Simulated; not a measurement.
# B2O (quintet): correlated methods under varied settings

What do other methods and options give for B2O (quintet) at this geometry, and how long do they take?

Computed with an electronic-structure code, Gaussian basis. Level: the settings change from run to run.

26 further runs of the same task are left out: 9 for a known fault of the program, 1 for a mislabelled method, 7 that didn't finish, 9 set aside as unsound or not needed.

## Step 1: The system

The geometry is a PBE0/def2-TZVP stationary point (not a proven minimum) of the parent state, kept for this charge and spin.

3 atoms, charge 0, spin multiplicity 5.

Atoms are counted from 1 here; the program's logs count them from 0.

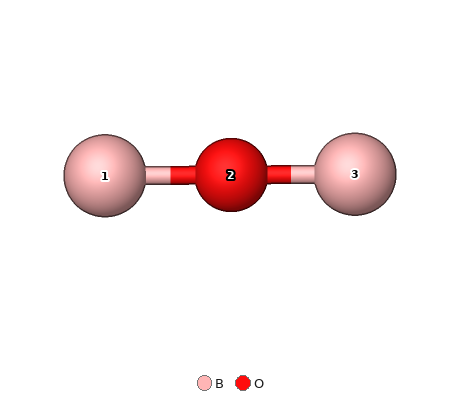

The geometry (boron pink, oxygen red); atoms are numbered from 1 in the order of the file.

## Step 2: MP2 on UHF/def2-SVP

in.yaml

```yaml
crystal:
  periodic: [false, false, false]
  atoms:
    - {symbol: B, position_ang: [0.000000, 0.000000, 1.320500]}
    - {symbol: O, position_ang: [0.000000, 0.000000, -0.008600]}
    - {symbol: B, position_ang: [0.000000, 0.000000, -1.311900]}
basis:
  gaussian: {orbitals: def2-SVP}
magnetization: {spin_polarized: true, initial_magnetization: 4}
correlation: {method: mp2, electrons: outside_noble_gas}
```

Command:

```console
$ dft run in.yaml --threads 1 --pin off --events-out ev --progress --plain --max-ram 2393MiB
```

What it wrote:

```text
Functional definition: HF
  name "HF"
  cite "Fock, Z. Phys. 61, 126 (1930) doi:10.1007/BF01340294"
  parent pbe
  exchange = exact_x
  correlation = 0
418 factors; integrals over basis functions are off by at most 7.9e-4 eV
mean field evaluation 1: about -3368.4725 eV, gradient 1.8e1 eV
mean field evaluation 2: about -3368.5871 eV, gradient 1.8e1 eV
mean field evaluation 4: about -3371.6595 eV, gradient 5.2e0 eV
mean field evaluation 8: about -3372.2359 eV, gradient 1.1e0 eV
mean field evaluation 16: about -3372.2645 eV, gradient 1.5e-2 eV
mean field evaluation 32: about -3372.3674 eV, gradient 2.1e-6 eV
mean field evaluation 64: about -3372.3664 eV, gradient 2.1e-1 eV
mean field -3372.36740397 eV, -123.9322162233 hartree, gradient 3.3e-6 eV, S^2 6.067939; 5 other end points of the search recorded, 0 dependent functions left out
3 core orbitals not correlated: weight in the atoms' cores, before any rotation towards them, 1.000 or more for the frozen orbitals, at most 0.000 for the correlated occupied ones
reference -3372.36740397 eV, -123.9322162233 hartree; 8, 4 occupied and 31, 35 virtual orbitals, 418 factors
second order -7.00948234 eV of doubles, -0.00000000 eV of singles
Total energy: -3379.37688631 eV, -124.1898099479 hartree
```

It took 0.33 s on 1 thread of Intel Xeon 6975P-C, shared host.

From the report: ⟨S²⟩ of the determinant 6.068 (pure quintet: 6.00).

## Step 3: BCCD(T) on ROHF/cc-pVDZ

in.yaml

```yaml
crystal:
  periodic: [false, false, false]
  atoms:
    - {symbol: B, position_ang: [0.000000, 0.000000, 1.320500]}
    - {symbol: O, position_ang: [0.000000, 0.000000, -0.008600]}
    - {symbol: B, position_ang: [0.000000, 0.000000, -1.311900]}
basis:
  gaussian: {orbitals: cc-pVDZ}
magnetization: {spin_polarized: false, initial_magnetization: 4}
correlation: {method: bccd_t, electrons: outside_noble_gas}
scf: {lower_state_search: off}
```

Launched as before.

What it wrote:

```text
Functional definition: HF
  name "HF"
  cite "Fock, Z. Phys. 61, 126 (1930) doi:10.1007/BF01340294"
  parent pbe
  exchange = exact_x
  correlation = 0
these checks for a lower state are left out or cut short: stability, starts, cluster_reference, orbital_swaps, neighbouring_geometries, increment
393 factors; integrals over basis functions are off by at most 7.0e-4 eV
mean field evaluation 1: about -3371.7761 eV, gradient 2.1e1 eV
mean field evaluation 2: about -3371.9212 eV, gradient 2.2e1 eV
mean field evaluation 4: about -3374.2620 eV, gradient 2.6e0 eV
mean field evaluation 8: about -3374.3103 eV, gradient 4.7e-1 eV
mean field evaluation 16: about -3374.3119 eV, gradient 2.6e-3 eV
mean field evaluation 32: about -3374.8074 eV, gradient 2.6e-6 eV
mean field -3374.80736874 eV, -124.0218832745 hartree, gradient 2.6e-6 eV, S^2 6.000000; 0 other end points of the search recorded, 0 dependent functions left out
3 core orbitals not correlated: weight in the atoms' cores, before any rotation towards them, 1.000 or more for the frozen orbitals, at most 0.000 for the correlated occupied ones
reference -3374.80736874 eV, -124.0218832745 hartree; 8, 4 occupied and 31, 35 virtual orbitals, 393 factors
second order -6.94015829 eV of doubles, -0.09181292 eV of singles
cycle   1  -7.15616207 eV  change   -1.2e-1 eV  update   1.1e-1
cycle   2  -7.49692979 eV  change   -3.4e-1 eV  update   6.5e-2
cycle   3  -7.78236959 eV  change   -2.9e-1 eV  update   6.1e-2
cycle   4  -7.84763913 eV  change   -6.5e-2 eV  update   4.7e-2
cycle   5  -7.94969425 eV  change   -1.0e-1 eV  update   3.8e-2
cycle   6  -7.89263473 eV  change    5.7e-2 eV  update   2.5e-2
cycle   7  -7.96399723 eV  change   -7.1e-2 eV  update   1.0e-2
cycle   8  -7.85635125 eV  change    1.1e-1 eV  update   1.0e-2
cycle   9  -7.89299889 eV  change   -3.7e-2 eV  update   3.0e-3
cycle  10  -7.86955117 eV  change    2.3e-2 eV  update   2.5e-3
cycle  11  -7.86318347 eV  change    6.4e-3 eV  update   4.8e-4
cycle  12  -7.86618326 eV  change   -3.0e-3 eV  update   3.3e-4
cycle  13  -7.86611247 eV  change    7.1e-5 eV  update   8.7e-5
cycle  14  -7.86607716 eV  change    3.5e-5 eV  update   4.2e-5
cycle  15  -7.86614482 eV  change   -6.8e-5 eV  update   2.1e-5
cycle  16  -7.86611792 eV  change    2.7e-5 eV  update   7.0e-6
cycle  17  -7.86612172 eV  change   -3.8e-6 eV  update   3.2e-6
perturbative correction -0.32364386 eV, -0.0118936925 hartree
Total energy: -3382.99713432 eV, -124.3228516086 hartree
Checks for a lower state left out: stability, starts, cluster_reference, orbital_swaps, neighbouring_geometries, increment
```

Wall time 0.84 s (1 thread of Intel Xeon 6975P-C, shared host).

From the report: correlation -8.1898 eV; largest double amplitude 0.14.

## Step 4: CASCI(6,6)/STO-3G

in.yaml: that of step 3 with these lines changed.

```diff
@@ -7,5 +7,4 @@
 basis:
-  gaussian: {orbitals: cc-pVDZ}
+  gaussian: {orbitals: STO-3G}
 magnetization: {spin_polarized: false, initial_magnetization: 4}
-correlation: {method: bccd_t, electrons: outside_noble_gas}
-scf: {lower_state_search: off}
+correlation: {active_space: {window: {electrons: 6, orbitals: 6}, fixed_orbitals: true}}
```

Same command.

What it wrote:

```text
Functional definition: HF
  name "HF"
  cite "Fock, Z. Phys. 61, 126 (1930) doi:10.1007/BF01340294"
  parent pbe
  exchange = exact_x
  correlation = 0
200 factors; integrals over basis functions are off by at most 5.8e-5 eV
mean field evaluation 1: about -3326.4745 eV, gradient 1.2e1 eV
mean field evaluation 2: about -3326.5365 eV, gradient 1.2e1 eV
mean field evaluation 4: about -3328.2369 eV, gradient 1.7e0 eV
mean field evaluation 8: about -3328.2548 eV, gradient 1.6e-1 eV
mean field evaluation 16: about -3328.2550 eV, gradient 2.1e-5 eV
mean field evaluation 32: about -3328.7832 eV, gradient 1.4e0 eV
mean field evaluation 64: about -3328.6975 eV, gradient 2.1e0 eV
mean field -3328.88417078 eV, -122.3342368773 hartree, gradient 2.4e-6 eV, S^2 6.000000; 5 other end points of the search recorded, 0 dependent functions left out
reference -3328.88417078 eV, -122.3342368773 hartree; 11, 7 occupied and 4, 8 virtual orbitals, 200 factors
state -3328.92498864 eV, -122.3357369063 hartree
Total energy: -3328.92498864 eV, -122.3357369063 hartree
```

Wall time 0.09 s (1 thread of Intel Xeon 6975P-C, shared host).

From the report: 8 determinants; active occupations 2.00, 1.00, 1.00, 1.00, 1.00, 0.00.

## Step 5: BCCD(T)/cc-pVDZ

in.yaml: that of step 4 with these lines changed.

```diff
@@ -7,4 +7,5 @@
 basis:
-  gaussian: {orbitals: STO-3G}
+  gaussian: {orbitals: cc-pVDZ}
 magnetization: {spin_polarized: false, initial_magnetization: 4}
-correlation: {active_space: {window: {electrons: 6, orbitals: 6}, fixed_orbitals: true}}
+hamiltonian: {xc: {name: r2SCAN}}
+correlation: {method: bccd_t, electrons: valence, diis_vectors: 12}
```

Launched as before.

What it wrote:

```text
Functional definition: r2SCAN
  name "r2SCAN"
  cite "Furness, Kaplan, Ning, Perdew & Sun, J. Phys. Chem. Lett. 11, 8208 (2020) doi:10.1021/acs.jpclett.0c02405"
  cite "Furness, Kaplan, Ning, Perdew & Sun, J. Phys. Chem. Lett. 11, 9248 (2020) doi:10.1021/acs.jpclett.0c03077"
  parent r2scan
  parameter k0 = 0.174
  parameter k1 = 0.065
  parameter a1 = 4.9479
  exchange = r2scan_x(k0 = k0, k1 = k1, a1 = a1)
  correlation = r2scan_c
393 factors; integrals over basis functions are off by at most 7.0e-4 eV
mean field evaluation 1: about -3388.2903 eV, gradient 3.9e1 eV
mean field evaluation 2: about -3388.2912 eV, gradient 3.9e1 eV
mean field evaluation 4: about -3390.9711 eV, gradient 3.6e0 eV
mean field evaluation 8: about -3391.0010 eV, gradient 7.7e-2 eV
mean field evaluation 16: about -3391.0010 eV, gradient 8.4e-6 eV
mean field -3391.00097459 eV, -124.6169873131 hartree, gradient 1.3e-6 eV, S^2 6.000000; 0 other end points of the search recorded, 0 dependent functions left out
mean field evaluation 32: about -3374.9349 eV, gradient 3.9e-2 eV
mean field evaluation 64: about -3375.0400 eV, gradient 1.2e-1 eV
3 core orbitals not correlated: weight in the atoms' cores, before any rotation towards them, 1.000 or more for the frozen orbitals, at most 0.000 for the correlated occupied ones
reference -3374.03650633 eV, -123.9935546034 hartree; 8, 4 occupied and 31, 35 virtual orbitals, 393 factors
second order -8.29627591 eV of doubles, -0.43902743 eV of singles
cycle   1  -8.30213367 eV  change    4.4e-1 eV  update   8.8e-2
cycle   2  -8.54644746 eV  change   -2.4e-1 eV  update   3.6e-2
cycle   3  -8.61258692 eV  change   -6.6e-2 eV  update   1.7e-2
cycle   4  -8.60998938 eV  change    2.6e-3 eV  update   6.9e-3
cycle   5  -8.60532403 eV  change    4.7e-3 eV  update   3.2e-3
cycle   6  -8.60472786 eV  change    6.0e-4 eV  update   9.2e-4
cycle   7  -8.60451541 eV  change    2.1e-4 eV  update   4.1e-4
cycle   8  -8.60440046 eV  change    1.1e-4 eV  update   1.4e-4
cycle   9  -8.60440288 eV  change   -2.4e-6 eV  update   4.5e-5
cycle  10  -8.60439293 eV  change    1.0e-5 eV  update   1.5e-5
cycle  11  -8.60438493 eV  change    8.0e-6 eV  update   5.6e-6
perturbative correction -0.32388956 eV, -0.0119027217 hartree
Total energy: -3382.96478081 eV, -124.3216626390 hartree
```

Wall time 1.8 s (1 thread of Intel Xeon 6975P-C, shared host).

From the report: correlation -8.9283 eV; largest double amplitude 0.14.

## Step 6: HF/cc-pVDZ

in.yaml: that of step 5 with these lines changed.

```diff
@@ -9,3 +9,4 @@
 magnetization: {spin_polarized: false, initial_magnetization: 4}
-hamiltonian: {xc: {name: r2SCAN}}
-correlation: {method: bccd_t, electrons: valence, diis_vectors: 12}
+hamiltonian: {xc: hf}
+scf: {lower_state_search: full}
+output: {orbitals: {seedname: orbitals}}
```

Same command.

What it wrote:

```text
Functional definition: HF
  name "HF"
  cite "Fock, Z. Phys. 61, 126 (1930) doi:10.1007/BF01340294"
  parent pbe
  exchange = exact_x
  correlation = 0
393 factors; integrals over basis functions are off by at most 7.0e-4 eV
mean field evaluation 1: about -3371.7761 eV, gradient 2.1e1 eV
mean field evaluation 2: about -3371.9212 eV, gradient 2.2e1 eV
mean field evaluation 4: about -3374.2620 eV, gradient 2.6e0 eV
mean field evaluation 8: about -3374.3103 eV, gradient 4.7e-1 eV
mean field evaluation 16: about -3374.3119 eV, gradient 2.6e-3 eV
mean field evaluation 32: about -3372.7741 eV, gradient 9.7e0 eV
mean field evaluation 64: about -3374.0517 eV, gradient 2.1e-1 eV
mean field evaluation 96: about -3374.3119 eV, gradient 2.3e-3 eV
mean field evaluation 128: about -3373.4946 eV, gradient 1.1e1 eV
mean field evaluation 160: about -3245.0929 eV, gradient 2.1e2 eV
mean field evaluation 192: about -3304.7825 eV, gradient 1.8e2 eV
mean field evaluation 224: about -3374.8074 eV, gradient 2.6e-4 eV
mean field evaluation 256: about -3374.3118 eV, gradient 8.4e-2 eV
mean field -3374.80736874 eV, -124.0218832745 hartree, gradient 6.9e-5 eV, S^2 6.000000; 12 other end points of the search recorded, 0 dependent functions left out
reference -3374.80736874 eV, -124.0218832745 hartree; 11, 7 occupied and 31, 35 virtual orbitals, 393 factors
Total energy: -3374.80736874 eV, -124.0218832745 hartree
```

It took 0.63 s on 1 thread of Intel Xeon 6975P-C, shared host.

(Continued in part 2 of 2.)
